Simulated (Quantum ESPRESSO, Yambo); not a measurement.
A series of runs on Si3N4 (Fd-3m).

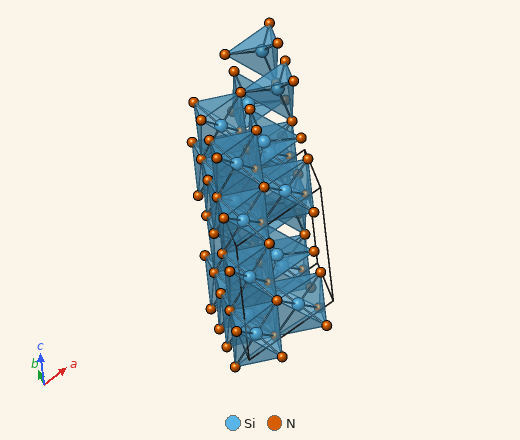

The structure (silicon blue, nitrogen orange). 1×2×2 cells are drawn. Some periodic images of atoms are drawn too.

```xyz
14
Lattice="0.0000 3.8937 3.8937 3.8937 0.0000 3.8937 3.8937 3.8937 0.0000" Properties=species:S:1:pos:R:3 pbc="T T T"
Si    2.9203    2.9203    0.9734
Si    2.9203    0.9734    2.9203
Si    0.9734    2.9203    2.9203
Si    0.9734    0.9734    0.9734
Si    5.8406    5.8406    5.8406
Si    3.8937    3.8937    3.8937
N     2.8624    2.8624    2.8624
N     6.8719    4.8092    4.8092
N     4.8092    4.8092    6.8719
N     4.8092    6.8719    4.8092
N     4.9251    4.9251    2.8624
N     4.9251    2.8624    4.9251
N     6.8719    6.8719    6.8719
N     2.8624    4.9251    4.9251
```

The cell and positions are those that the Materials Project relaxed with its own functionals (PBE, PBE+U or r2SCAN), kept fixed. This is not the form that Si3N4 usually takes at ambient conditions.

G0W0 on PBE (4×4×4 mesh, Godby-Needs plasmon pole) with the bands raised and the other setting held. Program: Yambo 5.3.0.

| run | 1000 / bands | G0W0 gap (eV) |
| --- | --- | --- |
| 384 bands, screening to 95.2 eV | 2.604 | 4.353 |
| 284 bands, screening to 95.2 eV | 3.521 | 4.337 |
| 195 bands, screening to 95.2 eV | 5.128 | 4.311 |
| 76 bands, screening to 95.2 eV | 13.16 | 4.505 |
| 52 bands, screening to 95.2 eV | 19.23 | 4.957 |

Question: Fit the values against 1000 / bands by a straight line and predict the withheld run, 121 bands, screening to 95.2 eV (1000 / bands = 8.264). How good is the prediction?

Least squares: the means are x = 8.728 and y = 4.493 eV; Σ(x − x̄)(y − ȳ) = 7.249 and Σ(x − x̄)² = 207.5, so the slope is 0.03493.

G0W0: 4.188 +0.0349 x eV, with an r.m.s. residual of 0.088 eV. It predicts 4.476 eV; the run gave 4.324 eV, a miss of −0.152 eV, 24 % of the range of the series. The form is too simple for this series: the cheapest rung is not yet where the law holds.

With all rows in place the slope between neighbours lies between -0.01726 and +0.07442, so the series is no line and its intercept is not to be trusted.

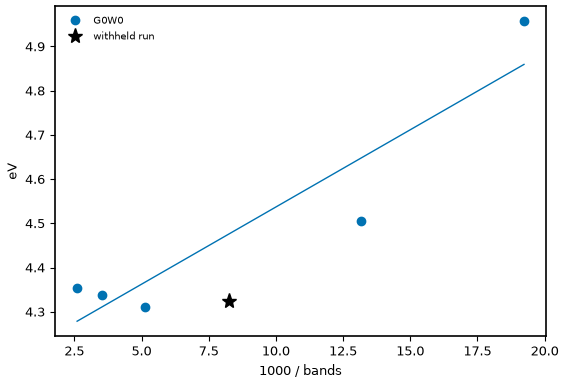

The fit and the withheld run.

Bands and cutoff are coupled, so one setting never gives the basis limit.

Limits: not at the basis limit.

Measured cost of this study's runs, whether or not they are used above (PBE, Si3N4, 14 atoms, cutoff 72 Ry), on shared hosts:

| program | run | k-mesh | bands | hardware | runs | wall time |
| --- | --- | --- | --- | --- | --- | --- |
| Quantum ESPRESSO's pw.x | SCF | 4×4×4 | – | 8 MPI ranks of Arm Neoverse V2 | 1 | 11 s |
| Quantum ESPRESSO's pw.x | bands at fixed density | – | – | 8 MPI ranks of Arm Neoverse V2 | 1 | 17 s |
| Quantum ESPRESSO's pw.x | states at fixed density | 2×2×2 to 6×6×6 | 121 to 384 | 8 MPI ranks of Arm Neoverse V2 | 3 | 5.5 to 55 s each |

Each time is that of one step. Some steps read the files of earlier runs, which need not all be listed here.

[Paths, hosts, dates, memory and timing lines, banners, echoed tables and standing remarks are left out of the program output.]

[Logs are printed without paths, hosts, clocks, repeated set-up lines and the standing remarks that a program may print on its own settings, such as how far it seeks lower states.]

[Runs of the session that timed out or met a known fault of the program may be left out.]

[Hosts, paths, dates, database ids (printed as entryN), source tags and the programs' standing remarks are cut or masked in the printed files.]

[This study's Quantum ESPRESSO runs used version 7.5.]
